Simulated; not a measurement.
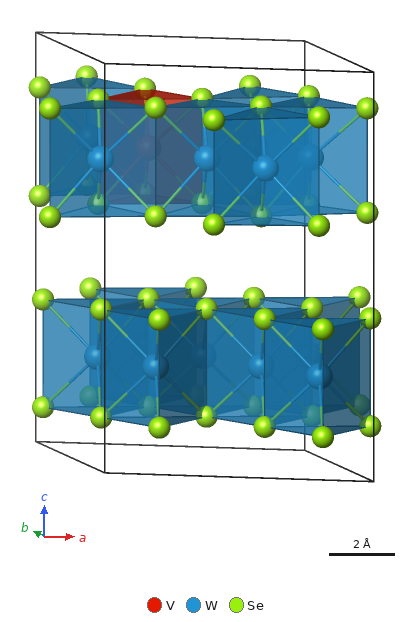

The structure as given in the input (polyhedral view of the cell of the calculation, seen slightly off an axis; polyhedra are completed across the faces of the cell). An atom can appear more than once, as a periodic image.

**Run report: VW$_{13}$Se$_{28}$ (charge +1), geometry relaxation (part 1 of 3)**

The run: geometry relaxation of VW$_{13}$Se$_{28}$ (defect cell, 42 atoms in the cell, total charge +1). Method and program: DFT PBE+D3(BJ), scalar-relativistic, plane waves, PAW, spin-polarised.

The structure derives from a Materials Project entry. It belongs to a series of runs on one base structure; here: V on a W site (d), charge +1, atoms relaxed at the host's cell, started again with a moment of 2 μB.

Input:
```yaml
crystal:
  lattice:
    - [8.1976014835, 2.8397324539, 0.0]
    - [-1.6395202967, -8.5191973617, 0.0]
    - [0.0, 0.0, -12.7928244327]
  atoms:
    - { symbol: V, position: [0.3333333333, 0.6666666667, 0.7499599427], spin: 2.0 }
    - { symbol: W, position: [0.7674377673, 0.811379825, 0.7499609653] }
    - { symbol: W, position: [0.4774956541, 0.3764606577, 0.7499603515] }
    - { symbol: W, position: [0.188620175, 0.9560579423, 0.7499609653] }
    - { symbol: W, position: [0.8989650036, 0.5225043459, 0.7499603515] }
    - { symbol: W, position: [0.6235393423, 0.1010349964, 0.7499603515] }
    - { symbol: W, position: [0.0439420577, 0.2325622327, 0.7499609653] }
    - { symbol: W, position: [0.0947164696, 0.4756219124, 0.2500390654] }
    - { symbol: W, position: [0.5243780876, 0.6190945572, 0.2500390654] }
    - { symbol: W, position: [0.2377242939, 0.1901342663, 0.2500400305] }
    - { symbol: W, position: [0.9524099724, 0.7622757061, 0.2500400305] }
    - { symbol: W, position: [0.6666666667, 0.3333333333, 0.2500392785] }
    - { symbol: W, position: [0.3809054428, 0.9052835304, 0.2500390654] }
    - { symbol: W, position: [0.8098657337, 0.0475900276, 0.2500400305] }
    - { symbol: Se, position: [0.0984619749, 0.478943407, 0.6223307164] }
    - { symbol: Se, position: [0.521056593, 0.6195185679, 0.6223307164] }
    - { symbol: Se, position: [0.2383710968, 0.1919045326, 0.6173955817] }
    - { symbol: Se, position: [0.9535334358, 0.7616289032, 0.6173955817] }
    - { symbol: Se, position: [0.6666666667, 0.3333333333, 0.615736581] }
    - { symbol: Se, position: [0.3804814321, 0.9015380251, 0.6223307164] }
    - { symbol: Se, position: [0.8080954674, 0.0464665642, 0.6173955817] }
    - { symbol: Se, position: [0.3333333333, 0.6666666667, 0.1186767935] }
    - { symbol: Se, position: [0.7618488488, 0.8094280974, 0.1182716772] }
    - { symbol: Se, position: [0.4761243998, 0.3810189598, 0.1185016686] }
    - { symbol: Se, position: [0.1905719026, 0.9524207514, 0.1182716772] }
    - { symbol: Se, position: [0.90489456, 0.5238756002, 0.1185016686] }
    - { symbol: Se, position: [0.6189810402, 0.09510544, 0.1185016686] }
    - { symbol: Se, position: [0.0475792486, 0.2381511512, 0.1182716772] }
    - { symbol: Se, position: [0.0984605795, 0.4789426832, 0.8775895285] }
    - { symbol: Se, position: [0.5210573168, 0.6195178963, 0.8775895285] }
    - { symbol: Se, position: [0.2383728313, 0.1919057338, 0.8825285917] }
    - { symbol: Se, position: [0.9535329024, 0.7616271687, 0.8825285917] }
    - { symbol: Se, position: [0.6666666667, 0.3333333333, 0.8841863738] }
    - { symbol: Se, position: [0.3804821037, 0.9015394205, 0.8775895285] }
    - { symbol: Se, position: [0.8080942662, 0.0464670976, 0.8825285917] }
    - { symbol: Se, position: [0.3333333333, 0.6666666667, 0.3813988302] }
    - { symbol: Se, position: [0.7618469, 0.8094272272, 0.381807298] }
    - { symbol: Se, position: [0.4761246768, 0.3810202392, 0.3815752586] }
    - { symbol: Se, position: [0.1905727728, 0.9524196728, 0.381807298] }
    - { symbol: Se, position: [0.9048955624, 0.5238753232, 0.3815752586] }
    - { symbol: Se, position: [0.6189797608, 0.0951044376, 0.3815752586] }
    - { symbol: Se, position: [0.0475803272, 0.2381531, 0.381807298] }
  host:
    lattice:
      - [3.2790405934, 0.0, 0.0]
      - [-1.6395202967, 2.8397324539, 0.0]
      - [0.0, 0.0, 12.7928244327]
    atoms:
      - { symbol: W, position: [0.6666666667, 0.3333333333, 0.2500158187] }
      - { symbol: W, position: [0.3333333333, 0.6666666667, 0.7499841813] }
      - { symbol: Se, position: [0.3333333333, 0.6666666667, 0.3816757244] }
      - { symbol: Se, position: [0.6666666667, 0.3333333333, 0.881643647] }
      - { symbol: Se, position: [0.3333333333, 0.6666666667, 0.118356353] }
      - { symbol: Se, position: [0.6666666667, 0.3333333333, 0.6183242756] }
total_charge: 1
basis:
  ecutwfc: 420
  xc_grid: 2
kpoints:
  mp_grid: { grid: [2, 2, 2], shift: [0.0, 0.0, 0.0] }
hamiltonian:
  xc: pbe
  dispersion: d3bj
scf:
  occupations: { method: gaussian, width: 0.01 }
output:
  forces: true
  stress: false
  eigenvalues: true
  populations: true
  charged_corrections:
    defect_position: [0.33333333, 0.66666667, 0.74998418]
    epsilon: [[15.759, 0.0, 0.0], [0.0, 15.759, 0.0], [0.0, 0.0, 8.2223]]
  write_density: true
  write_potential: true
  elf: true
  volumetric_format: npy
magnetization:
  spin_polarized: true
relax:
  adjacent_minimum: "off"
  f_tol: 0.025
  max_steps: 45
```

Launch command:
```bash
dft run input.yaml --threads 4 --pin off --max-ram 10240MiB --backend cpu --events-out ev --progress --plain --runs-dir out
```

The program's output:
```
Engine: dft, aarch64-unknown-linux-gnu
Pseudopotentials: kind: paw
Pseudopotential: V, paw, valence charge 13, recommended cutoff 420 eV (normal), V.paw
Pseudopotential: W, paw, valence charge 14, recommended cutoff 420 eV (normal), W.paw
Pseudopotential: Se, paw, valence charge 16, recommended cutoff 420 eV (normal), Se.paw
Functional definition: PBE
  parameter kappa = 0.804
  parameter beta = 0.06672455060314922
  exchange = pbe_x(kappa = kappa, mu = beta*pi^2/3)
  correlation = pbe_c(beta = beta)
Crystal: 42 atoms, lattice volume = 833.851 Å³
Basis set: ecut = 420 eV, 16321 PW (Γ), exchange–correlation on 120×120×180 points (8 copies of the dense FFT grid, shifted against one another)
Bands: 387, of which v1, the nominal top of the filled ones, is band 321 counted from 1 (320 counted from 0)
Symmetry: 3 space group operations
Space group: P3 (ITA 143), of the structure as read, at distance tolerance 9.4e-5 Å
Magnetic group: BNS 143.1 (UNI 1231), of the structure as read, at distance tolerance 9.4e-5 Å
k-points: 4 of 8
Non-local potential: V, projectors of the file, l = 0: 3, l = 1: 2, l = 2: 3, l = 3: 1
Non-local potential: W, projectors of the file, l = 0: 3, l = 1: 2, l = 2: 2, l = 3: 1
Non-local potential: Se, projectors of the file, l = 0: 2, l = 1: 2, l = 2: 3, l = 3: 1
PAW form: soft (Blöchl's): semilocal exchange-correlation on the pseudo side does not see the compensation charge
PAW one-centre angular grid: V, 590 points (default); XC on 64 Gauss nodes
PAW one-centre angular grid: W, 590 points (default); XC on 64 Gauss nodes
PAW one-centre angular grid: Se, 590 points (default); XC on 64 Gauss nodes
Initial density: superposition of atomic densities (chi_scale 0.1, normalization cell, long waves kept (reshape's long-wave potential 0.43 eV rms))
Starting moments: Σ|m| = 2 μB on 1 of 42 sites
Initial wavefunctions: pseudopotential atomic-orbital guess
Functional: x = pbe(κ = 0.804, μ = 0.2195149727645171), c = pbe(β = 0.06672455060314922)
SCF iter   1: F=—  HF=-291110.759973 eV  |F-HF|=—  |Δ(HF+E_count)|=         —  Δρ=2.82e-2 (↑2.47e-2 ↓2.82e-2)  dr2=7.61e1  dr2_m=9.85e-2  M=0.556 μB ∫|m|=3.079 μB  β_m=0.30  ethr=3.10e-3  ⟨swp⟩=6.0  Hψ=11251  notcnv=0  defer=228
Mixer restart at iter 1: flushing history
preconditioner: auto → Kerker (q_TF=auto, 2.612 Å⁻¹)  [metal: Δε(μ)=0.006 eV  Ē_g=8.812 eV  σ=0.010 eV  W_gap=0.33  n_scr=262 (ndim 8)  ℏωp=20.3 eV  f_vac=0.014  D(μ)=86.12/eV (n_scr^D=1138)]
spin=Collinear: Kerker preconditioning applied to the charge; magnetization (m = ρ↑ − ρ↓) channel mixes plain (no charge-response kernel on spin).
SCF iter   2: F=—  HF=-291110.778493 eV  |F-HF|=—  |Δ(HF+E_count)|=   1.85e-2  Δρ=2.00e-2 (↑1.51e-2 ↓2.00e-2)  dr2=4.58e1  dr2_m=1.62e-1  M=0.616 μB ∫|m|=3.150 μB  β_m=0.56  ethr=3.10e-3  ⟨swp⟩=3.0  Hψ=4982  notcnv=0  defer=476
SCF iter   3: F=—  HF=-291106.230551 eV  |F-HF|=—  |Δ(HF+E_count)|=    4.55e0  Δρ=7.80e-3 (↑6.39e-3 ↓7.80e-3)  dr2=1.49e1  dr2_m=6.70e-2  M=1.370 μB ∫|m|=3.192 μB  β_m=0.66  ethr=3.10e-3  ⟨swp⟩=2.6  Hψ=3941  notcnv=0  defer=474
SCF iter   4: F=—  HF=-291104.015168 eV  |F-HF|=—  |Δ(HF+E_count)|=    2.22e0  Δρ=7.86e-3 (↑7.86e-3 ↓6.58e-3)  dr2=2.57e0  dr2_m=5.16e-2  M=0.816 μB ∫|m|=1.635 μB  β_m=0.83  ethr=2.32e-3  ⟨swp⟩=2.5  Hψ=3878  notcnv=0  defer=473
SCF iter   5: F=—  HF=-291104.798080 eV  |F-HF|=—  |Δ(HF+E_count)|=   7.83e-1  Δρ=3.33e-3 (↑3.33e-3 ↓2.06e-3)  dr2=9.23e-1  dr2_m=2.09e-2  M=0.500 μB ∫|m|=1.165 μB  β_m=0.86  ethr=4.00e-4  ⟨swp⟩=3.2  Hψ=5999  notcnv=0  defer=481
SCF iter   6: F=—  HF=-291104.635716 eV  |F-HF|=—  |Δ(HF+E_count)|=   1.62e-1  Δρ=2.97e-3 (↑1.40e-3 ↓2.97e-3)  dr2=3.46e-1  dr2_m=8.07e-3  M=0.499 μB ∫|m|=1.034 μB  β_m=0.93  ethr=1.44e-4  ⟨swp⟩=4.0  Hψ=5662  notcnv=0  defer=481
SCF iter   7: F=—  HF=-291104.740014 eV  |F-HF|=—  |Δ(HF+E_count)|=         —  Δρ=3.00e-3 (↑9.40e-4 ↓3.00e-3)  dr2=1.30e-1  dr2_m=2.49e-2  M=0.310 μB ∫|m|=0.643 μB  β_m=0.93  ethr=5.39e-5  ⟨swp⟩=3.1  Hψ=4488  notcnv=0  defer=483
preconditioner: auto → Resta (q_TF=auto, 2.612 Å⁻¹)  ε∞=6.5  [insulator: Δε(μ)=0.090 eV  Ē_g=8.667 eV  σ=0.010 eV  W_gap=0.75  n_scr=262 (ndim 8)  ℏωp=20.3 eV  f_vac=0.031  D(μ)=24.88/eV (n_scr^D=182)  ε∞_Penn≈6.5]
spin=Collinear: Resta preconditioning applied to the charge; magnetization (m = ρ↑ − ρ↓) channel mixes plain (no charge-response kernel on spin).
SCF iter   8: F=—  HF=-291104.741036 eV  |F-HF|=—  |Δ(HF+E_count)|=   1.02e-3  Δρ=1.12e-3 (↑1.12e-3 ↓5.85e-4)  dr2=2.72e-2  dr2_m=3.30e-3  M=0.250 μB ∫|m|=0.459 μB  β_m=0.97  ethr=2.02e-5  ⟨swp⟩=3.4  Hψ=5949  notcnv=0  defer=480
SCF iter   9: F=—  HF=-291104.746135 eV  |F-HF|=—  |Δ(HF+E_count)|=   5.10e-3  Δρ=6.93e-4 (↑6.93e-4 ↓6.48e-4)  dr2=4.58e-2  dr2_m=3.45e-4  M=0.250 μB ∫|m|=0.392 μB  β_m=0.74  ethr=4.23e-6  ⟨swp⟩=2.9  Hψ=5698  notcnv=0  defer=480
SCF iter  10: F=—  HF=-291104.740700 eV  |F-HF|=—  |Δ(HF+E_count)|=   5.43e-3  Δρ=1.28e-4 (↑1.27e-4 ↓1.28e-4)  dr2=8.14e-4  dr2_m=5.04e-5  M=0.250 μB ∫|m|=0.378 μB  β_m=0.70  ethr=4.23e-6  ⟨swp⟩=2.1  Hψ=4101  notcnv=0  defer=480
SCF iter  11: F=—  HF=-291104.740685 eV  |F-HF|=—  |Δ(HF+E_count)|=   1.50e-5  Δρ=3.56e-5 (↑3.50e-5 ↓3.56e-5)  dr2=5.44e-5  dr2_m=2.71e-6  M=0.250 μB ∫|m|=0.365 μB  β_m=0.70  ethr=1.27e-7  ⟨swp⟩=2.0  Hψ=4871  notcnv=0  defer=480
SCF iter  12: F=—  HF=-291104.740700 eV  |F-HF|=—  |Δ(HF+E_count)|=   1.49e-5  Δρ=2.84e-5 (↑2.84e-5 ↓1.61e-5)  dr2=1.91e-5  dr2_m=1.51e-6  M=0.250 μB ∫|m|=0.362 μB  β_m=0.77  ethr=8.47e-9  ⟨swp⟩=2.0  Hψ=5559  notcnv=0  defer=480
SCF iter  13: F=—  HF=-291104.740706 eV  |F-HF|=—  |Δ(HF+E_count)|=   5.67e-6  Δρ=1.10e-5 (↑1.04e-5 ↓1.10e-5)  dr2=8.90e-6  dr2_m=1.29e-7  M=0.250 μB ∫|m|=0.360 μB  β_m=0.70  ethr=2.97e-9  ⟨swp⟩=2.0  Hψ=5559  notcnv=0  defer=480
SCF iter  14: F=-291104.740702 eV  HF=-291104.740706 eV  |F-HF|=3.62e-6  |Δ(HF+E_count)|=   6.39e-8  Δρ=8.54e-6 (↑8.54e-6 ↓8.27e-6)  dr2=4.29e-6  dr2_m=2.57e-8  M=0.250 μB ∫|m|=0.359 μB  ethr=1.39e-9  ⟨swp⟩=14.4  Hψ=25209  notcnv=0
SCF 1 converged in 14 iterations: F = -291104.740702 eV  dr2 = 4.29e-6
  greatest PAW one-centre occupation: 1.000 electrons in one spin orbital (limit 2), on the Se atom at site 18 (counted from 0), in its partial waves of l = 2
relax step   1: F+E_penalty+E_count = -291104.74070214 eV  Δ(F+E_penalty+E_count) = +0.000e0 eV  max|allowed force component| = 2.519e-3 eV/Å  Δτ_max = 0.0000 Å  (14 SCF iters, dr2 threshold 1.56e-5 eV, accepted)
Initial density: handed on by an earlier stage of this run
Starting moments: Σ|m| = 2 μB on 1 of 42 sites; this step starts from the density that it was given
Initial wavefunctions: those handed on with the density
iter 1 solved again at ethr=1.59e-10 eV; its pass at ethr=3.10e-3 eV (dr2=1.02e-6 eV) is discarded
SCF iter   1: F=—  HF=-291104.740706 eV  |F-HF|=—  |Δ(HF+E_count)|=         —  Δρ=4.35e-6 (↑4.35e-6 ↓4.33e-6)  dr2=1.02e-6  dr2_m=2.61e-8  M=0.250 μB ∫|m|=0.359 μB  β_m=0.65  ethr=1.59e-10  ⟨swp⟩=1.0  Hψ=7200  notcnv=0
preconditioner: auto → Resta (q_TF=auto, 2.612 Å⁻¹)  ε∞=6.5  [insulator: Δε(μ)=0.059 eV  Ē_g=8.660 eV  σ=0.010 eV  W_gap=0.67  n_scr=262 (ndim 8)  ℏωp=20.3 eV  f_vac=0.033  D(μ)=19.28/eV (n_scr^D=110)  ε∞_Penn≈6.5]
spin=Collinear: Resta preconditioning applied to the charge; magnetization (m = ρ↑ − ρ↓) channel mixes plain (no charge-response kernel on spin).
SCF iter   2: F=—  HF=-291104.740706 eV  |F-HF|=—  |Δ(HF+E_count)|=   1.73e-7  Δρ=2.85e-6 (↑2.85e-6 ↓2.74e-6)  dr2=7.02e-7  dr2_m=6.62e-9  M=0.250 μB ∫|m|=0.359 μB  β_m=0.39  ethr=1.59e-10  ⟨swp⟩=2.0  Hψ=4163  notcnv=0
SCF iter   3: F=—  HF=-291104.740706 eV  |F-HF|=—  |Δ(HF+E_count)|=   5.42e-8  Δρ=1.61e-6 (↑1.61e-6 ↓1.58e-6)  dr2=7.24e-8  dr2_m=6.03e-9  M=0.250 μB ∫|m|=0.359 μB  β_m=0.64  ethr=1.09e-10  ⟨swp⟩=2.0  Hψ=3135  notcnv=0
SCF iter   4: F=-291104.740706 eV  HF=-291104.740706 eV  |F-HF|=1.86e-8  |Δ(HF+E_count)|=   9.60e-8  Δρ=8.12e-7 (↑8.12e-7 ↓7.00e-7)  dr2=3.59e-8  dr2_m=1.50e-10  M=0.250 μB ∫|m|=0.359 μB  ethr=1.13e-11  ⟨swp⟩=6.8  Hψ=18186  notcnv=0
SCF 2 converged in 4 iterations: F = -291104.740706 eV  dr2 = 3.59e-8
relax step   2: F+E_penalty+E_count = -291104.74070579 eV  Δ(F+E_penalty+E_count) = -3.648e-6 eV  max|allowed force component| = 2.432e-3 eV/Å  Δτ_max = 0.0000 Å  (4 SCF iters, accepted)
```

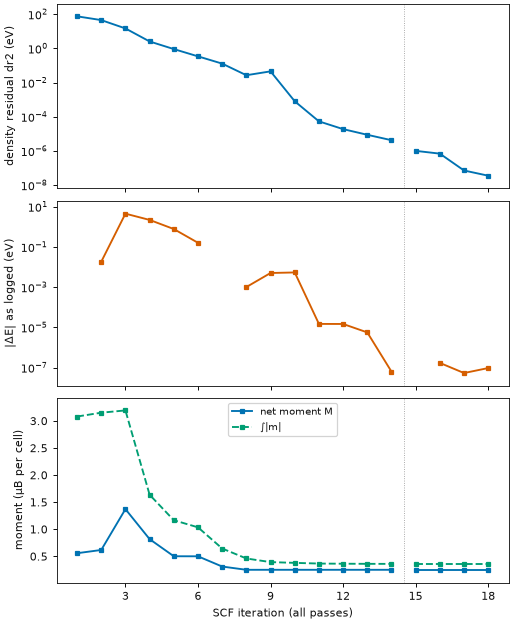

Convergence of the self-consistent field: density residual dr2, size of the energy change and magnetic moment against the SCF iteration. The dotted lines part the SCF passes of the relaxation: geometry steps, rejected trials and re-solves on a re-selected basis. The passes take 14 and 4 iterations. The net moment goes from 0.6 to 0.2 μB per cell, with excursions between 0.2 and 1.4 on the way.

```
SCF converged after 4 iterations
Magnetization: 0.2500 μB (321.1250 up, 320.8750 down)
Absolute magnetization: 0.3591 μB (∫|ρ↑−ρ↓|, with the PAW one-centre terms)
Spin contamination: 0.0047 ħ² per cell (⟨S²⟩ above its minimum at these occupations)
Per-site moments (μB) at R_I (Å): [(0.12280689733287233, 1.0231021147202526), (0.013307458714923065, 1.040750838853188), (0.009514339711510564, 1.0432147651033372), (0.013307458714923068, 1.0407508388531883), (0.009514339711510438, 1.0432147651033372), (0.00951433971151074, 1.0432147651033368), (0.013307458714923436, 1.040750838853188), (-0.0019482188211112424, 1.0442131096852867), (-0.001948218821111128, 1.0442131096852867), (-0.0013899565471995833, 1.0450425446070464), (-0.0013899565471995519, 1.0450425446070466), (-0.0018956783715691566, 1.045112032155203), (-0.0019482188211110767, 1.0442131096852865), (-0.0013899565471994022, 1.0450425446070457), (-0.0019446490253304386, 1.0231021147202528), (-0.0019446490253302482, 1.0231021147202526), (0.0022248044886347107, 1.0407508388531883), (0.002224804488634833, 1.040750838853188), (-0.0003005131268040711, 1.0432147651033368), (-0.0019446490253300554, 1.0231021147202528), (0.0022248044886350746, 1.040750838853188), (-0.0002717971482770178, 1.0456244707111526), (-4.8928486223804766e-5, 1.04441582001243), (-0.00023084323589757545, 1.0442204483232362), (-4.8928486223777566e-5, 1.04441582001243), (-0.0002308432358980067, 1.0442204483232356), (-0.0002308432358973874, 1.0442204483232356), (-4.892848622335416e-5, 1.04441582001243), (-0.0019449586750407563, 1.0231064634173264), (-0.0019449586750405516, 1.0231064634173266), (0.0022248909253167796, 1.040760457395008), (0.0022248909253169773, 1.0407604573950073), (-0.0003002800236913017, 1.0432228331476123), (-0.0019449586750403555, 1.0231064634173266), (0.002224890925317084, 1.040760457395008), (-0.0002721950072743787, 1.0456156997935384), (-4.930180198636076e-5, 1.0444146221207464), (-0.00023088990605489473, 1.0442131096852867), (-4.930180198637732e-5, 1.0444146221207462), (-0.00023088990605500925, 1.0442131096852867), (-0.00023088990605419694, 1.0442131096852865), (-4.930180198577696e-5, 1.0444146221207462)]
Free energy (F): -291104.740706 eV
Harris-Foulkes:  -291104.740706 eV  (|F-HF|=1.86e-8)
Internal energy: -291104.739742 eV  (E = F + TS)
E sigma→0 (E₀):  -291104.740224 eV
Entropy (-TS):   -0.000964 eV (-0.023 meV/atom)
Fermi energy:    12.737769 eV
--- Per-component energies (eV) ---
  E_band       = -11659.736928
  E_kinetic    = 9523.796829
  E_local      = -78190.164394  (includes V_loc(G=0)·N_el)
  E_nonlocal   = -16704.714105
  E_hartree    = 37723.772639
  E_xc         = -6525.330069
  E_vxc        = -6029.362085  (∫ρ·V_xc dr)
  E_paw        = -165948.913286  (= ΣΔE_a)
  E_vpaw       = 4293.174519  (= ΣTr[D̂ρ^β])
  E_aug_tail   = -0.017218  (compensation charges beyond the density's cutoff)
  E_ewald      = -70963.307583
  E_disp       = -19.862554  (pairwise vdW)
  E_smearing   = -0.000964  (= −TS)
  E_closure    = -0.000000  (closes the sum)
  E_deformation_potential = 19.173575  (in the stress; not in F)
  Σ components = -291104.740706   (vs F -291104.740706, Δ=0.00e0)
```

Cost: the PBE+D3(BJ) relaxation behind this (42 atoms in its input) took 4.5 min (wall time) on 4 threads of Arm Neoverse V1, with a peak memory of 5.8 GiB. The machine was shared with other jobs. The program was a development build.
